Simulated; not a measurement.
Single-point calculation of C₃H₉F₃OSiTi

System: C₃H₉F₃OSiTi, multiplicity 3, SMILES C[Si](C)(C)[O][Ti]([F])([F])[F].
Method: UKS PBE0-DH/def2-TZVP.

The geometry comes from this level: PBE0-D4/def2-TZVP. Figures and captions count atoms from 1; the log counts them from 0 in places.

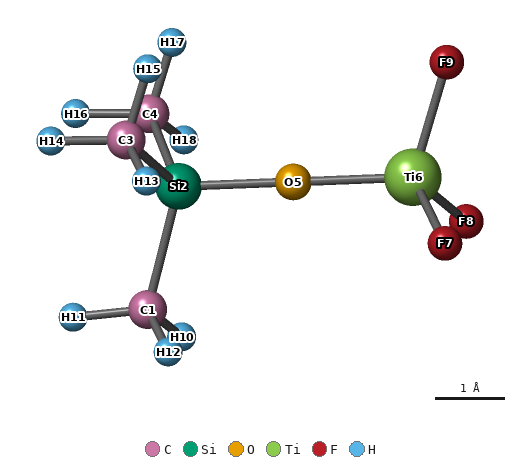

The input geometry (ball-and-stick view, seen at a tilt; atoms are numbered from 1 in the order of the input). Sticks mark near contacts.

### The input
```yaml
crystal:
  periodic: [false, false, false]
  atoms:
    - {symbol: C, position_ang: [-0.138327, -1.941964, -0.722692]}
    - {symbol: Si, position_ang: [0.037158, -0.415129, 0.326424]}
    - {symbol: C, position_ang: [1.707922, -0.324528, 1.140695]}
    - {symbol: C, position_ang: [-1.343866, -0.264997, 1.564607]}
    - {symbol: O, position_ang: [-0.079875, 0.902867, -0.701605]}
    - {symbol: Ti, position_ang: [-0.210159, 2.275798, -1.770079]}
    - {symbol: F, position_ang: [1.079026, 2.211526, -2.960558]}
    - {symbol: F, position_ang: [-1.765579, 2.234127, -2.583939]}
    - {symbol: F, position_ang: [-0.074830, 3.755851, -0.835018]}
    - {symbol: H, position_ang: [-1.103820, -1.957878, -1.234246]}
    - {symbol: H, position_ang: [-0.068843, -2.843863, -0.108143]}
    - {symbol: H, position_ang: [0.648140, -1.990285, -1.479856]}
    - {symbol: H, position_ang: [2.508924, -0.360909, 0.398248]}
    - {symbol: H, position_ang: [1.848959, -1.163022, 1.828471]}
    - {symbol: H, position_ang: [1.816328, 0.600461, 1.712347]}
    - {symbol: H, position_ang: [-1.321558, -1.098425, 2.272276]}
    - {symbol: H, position_ang: [-1.259396, 0.662734, 2.135849]}
    - {symbol: H, position_ang: [-2.317802, -0.271364, 1.069120]}
basis:
  gaussian: {orbitals: def2-TZVP}
magnetization: {spin_polarized: true, initial_magnetization: 2}
hamiltonian: {xc: {name: PBE0-DH}}
output: {forces: true}
```

Launch command:
```bash
dft run in.yaml --threads 4 --pin off --events-out ev --progress --plain --max-ram 46080MiB --backend cuda --devices 0, --max-vram 37GiB
```

### The program's output
```
Functional definition: PBE0-DH
  name "PBE0-DH"
  cite "Brémond & Adamo, J. Chem. Phys. 135, 024106 (2011) doi:10.1063/1.3604569"
  cite "Perdew, Burke & Ernzerhof, Phys. Rev. Lett. 77, 3865 (1996) doi:10.1103/PhysRevLett.77.3865"
  parameter a = 1/2
  parameter c = 1/8
  exchange = (1 - a)*pbe_x + a*exact_x
  correlation = (1 - c)*pbe_c + c*(mp2_os + mp2_ss)
2484 factors; integrals over basis functions are off by at most 1.1e-3 eV
mean field evaluation 1: about -44412.4216 eV, gradient 6.2e1 eV
mean field evaluation 2: about -44412.5372 eV, gradient 6.2e1 eV
mean field evaluation 4: about -44425.1242 eV, gradient 1.6e1 eV
mean field evaluation 8: about -44426.6644 eV, gradient 2.1e0 eV
mean field evaluation 16: about -44426.7682 eV, gradient 1.1e-1 eV
mean field evaluation 32: about -44426.7696 eV, gradient 8.6e-3 eV
mean field evaluation 64: about -44426.7753 eV, gradient 1.8e-4 eV
mean field evaluation 96: about -44426.7578 eV, gradient 1.4e0 eV
mean field evaluation 128: about -44426.7648 eV, gradient 2.3e-1 eV
mean field evaluation 160: about -44426.7739 eV, gradient 4.1e-2 eV
mean field evaluation 192: about -44426.7750 eV, gradient 7.5e-2 eV
mean field -44426.77530517 eV, -1632.6538789150 hartree, gradient 1.6e-6 eV, S^2 2.010328; 14 other end points of the search recorded, 0 dependent functions left out
17 core orbitals not correlated: weight in the atoms' cores, before any rotation towards them, 1.000 or more for the frozen orbitals, at most 0.000 for the correlated occupied ones
reference -44426.77533946 eV, -1632.6538801754 hartree; 33, 31 occupied and 303, 305 virtual orbitals, 2484 factors
second order -63.85332202 eV of doubles, -0.00000000 eV of singles
the calculation of the forces begins
Total energy: -44434.75700472 eV, -1632.9472009633 hartree
Atom 0 at    -0.138327    -1.941964    -0.722692 Å, force     0.021089     0.066635     0.092223 eV/Å
Atom 1 at     0.037158    -0.415129     0.326424 Å, force    -0.119737    -1.161147    -0.452500 eV/Å
Atom 2 at     1.707922    -0.324528     1.140695 Å, force     0.610103     0.523689     0.145710 eV/Å
Atom 3 at    -1.343866    -0.264997     1.564607 Å, force    -0.497496     0.532530     0.296188 eV/Å
Atom 4 at    -0.079875     0.902867    -0.701605 Å, force     0.658886    -6.171967     5.274443 eV/Å
Atom 5 at    -0.210159     2.275798    -1.770079 Å, force    -0.451776     6.181316    -3.881218 eV/Å
Atom 6 at     1.079026     2.211526    -2.960558 Å, force     1.571247    -0.573741    -1.480219 eV/Å
Atom 7 at    -1.765579     2.234127    -2.583939 Å, force    -1.916525    -0.544862    -1.019082 eV/Å
Atom 8 at    -0.074830     3.755851    -0.835018 Å, force     0.202002     1.236518     1.474148 eV/Å
Atom 9 at    -1.103820    -1.957878    -1.234246 Å, force     0.104865     0.010539     0.051446 eV/Å
Atom 10 at    -0.068843    -2.843863    -0.108143 Å, force    -0.007338     0.091571    -0.061683 eV/Å
Atom 11 at     0.648140    -1.990285    -1.479856 Å, force    -0.086944     0.011560     0.077371 eV/Å
Atom 12 at     2.508924    -0.360909     0.398248 Å, force    -0.162099     0.010770     0.040194 eV/Å
Atom 13 at     1.848959    -1.163022     1.828471 Å, force    -0.284036    -0.012877    -0.152304 eV/Å
Atom 14 at     1.816328     0.600461     1.712347 Å, force    -0.028509    -0.091924    -0.089849 eV/Å
Atom 15 at    -1.321558    -1.098425     2.272276 Å, force     0.223084    -0.021074    -0.218103 eV/Å
Atom 16 at    -1.259396     0.662734     2.135849 Å, force    -0.002998    -0.092549    -0.090435 eV/Å
Atom 17 at    -2.317802    -0.271364     1.069120 Å, force     0.166182     0.005013    -0.006331 eV/Å
Dipole moment:     0.183575    -1.725422     1.486394 e Å
```

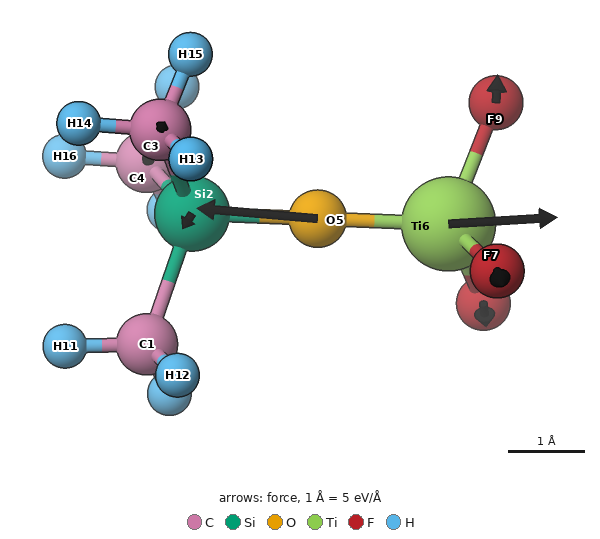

Forces on the atoms as black arrows (ball-and-stick view, seen at a tilt; atoms are numbered from 1 in the order of the input); the smallest are left out. The largest act on O5 (8.15 eV/Å); Ti6 (7.31 eV/Å). The geometry is not a stationary point of this energy.

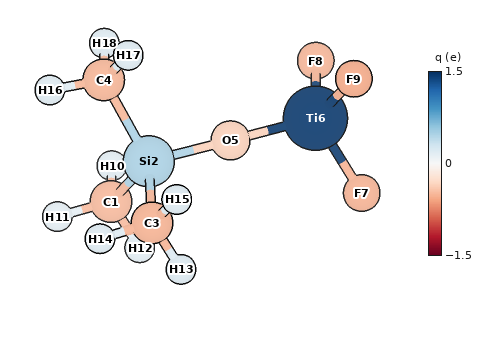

Mulliken charges, as the colour of each atom (ball-and-stick view, seen at a tilt; atoms are numbered from 1 in the order of the input; Mulliken charges depend strongly on the basis). By element: C −0.50 to −0.48, Si +0.47, O −0.35, Ti +1.45, F −0.55 to −0.54 and H +0.15 to +0.18 e.

### Results in brief

- outcome: converged
- total energy: −44434.7570 eV
- mean-field energy: −44426.7753 eV
- ⟨S²⟩: 2.010
- SCF solution under orbital rotations: stable
- largest force (length of the vector): 8.145 eV/Å
- dipole moment: 10.97 D
- hardware: 4 CPU threads, shared host
- wall time: 51 s (CPU time 63 s)
- peak memory: 2.8 GiB

Hardware: one NVIDIA H100 GPU, with 4 threads of AMD EPYC 7R13. The machine and GPU were shared, and the program was a development build.
